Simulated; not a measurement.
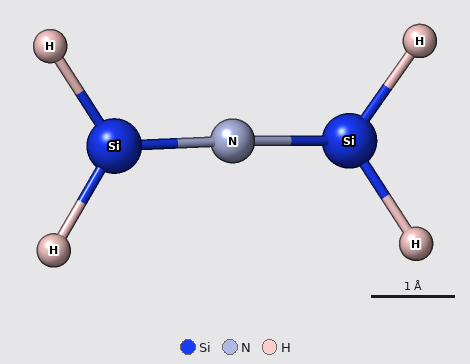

**Figure 1.** The input geometry (ball-and-stick view, seen at a tilt).

**Si2NH4: single-point calculation**

The run: single-point calculation of Si2NH4, multiplicity 2. Method and program: UHF-CCSD(T), frozen core/def2-TZVPP.

The geometry is a minimum found at another level. The geometry comes from this level: PBE0-D4/def2-TZVP.

Input
```yaml
crystal:
  periodic: [false, false, false]
  atoms:
    - {symbol: Si, position_ang: [-1.343746, 0.333216, -0.765171]}
    - {symbol: N, position_ang: [0.006217, -0.054804, -0.023763]}
    - {symbol: Si, position_ang: [1.320319, -0.573185, 0.817160]}
    - {symbol: H, position_ang: [-1.540558, 0.153030, -2.221175]}
    - {symbol: H, position_ang: [-2.557454, 0.795083, -0.053603]}
    - {symbol: H, position_ang: [1.512985, -0.007297, 2.179345]}
    - {symbol: H, position_ang: [2.602248, -0.646042, 0.067197]}
basis:
  gaussian: {orbitals: def2-TZVPP}
magnetization: {spin_polarized: true, initial_magnetization: 1}
correlation: {method: ccsd_t}
scf: {omitted_lower_state_checks: [cluster_reference]}
```

Hardware: 2 threads of Intel Xeon, 15 GiB of memory available, shared host.

Launch command:
```bash
dft run in.yaml --threads 2 --pin off --events-out ev --progress --plain --max-ram 4352MiB
```

Output
```
Functional definition: HF
  name "HF"
  cite "Fock, Z. Phys. 61, 126 (1930) doi:10.1007/BF01340294"
  parent pbe
  exchange = exact_x
  correlation = 0
these checks for a lower state are left out or cut short: cluster_reference
987 factors; integrals over basis functions are off by at most 9.5e-4 eV
mean field evaluation 1: about -17264.7407 eV, gradient 3.1e1 eV
mean field evaluation 2: about -17264.7449 eV, gradient 3.1e1 eV
mean field evaluation 4: about -17269.1786 eV, gradient 3.2e0 eV
mean field evaluation 8: about -17269.3618 eV, gradient 3.6e-1 eV
mean field evaluation 16: about -17269.3776 eV, gradient 3.3e-4 eV
mean field evaluation 32: about -17269.3763 eV, gradient 1.6e-1 eV
mean field -17269.37758779 eV, -634.6379207466 hartree, gradient 7.3e-6 eV, S^2 0.868057; 3 other end points of the search recorded, 0 dependent functions left out
11 core orbitals not correlated: weight in the atoms' cores, before any rotation towards them, 1.000 or more for the frozen orbitals, at most 0.000 for the correlated occupied ones
reference -17269.37758779 eV, -634.6379207466 hartree; 9, 8 occupied and 151, 152 virtual orbitals, 987 factors
second order -11.41528509 eV of doubles, -0.00000000 eV of singles
cycle   1  -11.87871419 eV  change   -4.6e-1 eV  update   1.0e-1
cycle   2  -12.32712604 eV  change   -4.5e-1 eV  update   3.9e-2
cycle   3  -12.45505150 eV  change   -1.3e-1 eV  update   2.6e-2
cycle   4  -12.45526953 eV  change   -2.2e-4 eV  update   1.3e-2
cycle   5  -12.45861244 eV  change   -3.3e-3 eV  update   6.2e-3
cycle   6  -12.45998675 eV  change   -1.4e-3 eV  update   2.0e-3
cycle   7  -12.46040914 eV  change   -4.2e-4 eV  update   7.6e-4
cycle   8  -12.46083059 eV  change   -4.2e-4 eV  update   4.4e-4
cycle   9  -12.46073423 eV  change    9.6e-5 eV  update   2.7e-4
cycle  10  -12.46067042 eV  change    6.4e-5 eV  update   1.6e-4
cycle  11  -12.46071929 eV  change   -4.9e-5 eV  update   7.5e-5
cycle  12  -12.46069733 eV  change    2.2e-5 eV  update   3.5e-5
cycle  13  -12.46070865 eV  change   -1.1e-5 eV  update   1.4e-5
```

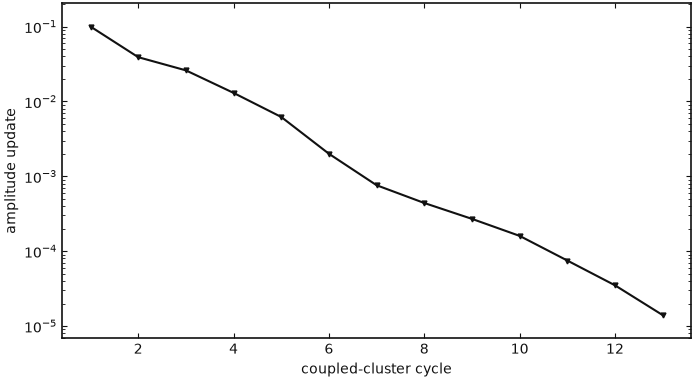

**Figure 2.** Convergence of the coupled-cluster equations: amplitude update against the coupled-cluster cycle. The residual falls at every step.

```
perturbative correction -0.54998919 eV, -0.0202117299 hartree
Total energy: -17282.38828563 eV, -635.1160550732 hartree
Checks for a lower state left out: cluster_reference
```

Results in brief

| quantity | value |
| --- | --- |
| outcome | converged |
| total energy | −17282.3883 eV |
| mean-field energy | −17269.3776 eV |
| CCSD correlation | −12.4607 eV |
| (T) correction | −0.5500 eV |
| T1 diagnostic | 0.028 |
| ⟨S²⟩ | 0.868 |
| SCF solution under orbital rotations | stable |
| wall time | 27 s (CPU time 53 s) |
| peak memory | 3.4 GiB |

Notes

⟨S²⟩ is 0.87 against 0.75 for a pure state: the solution is spin-contaminated.
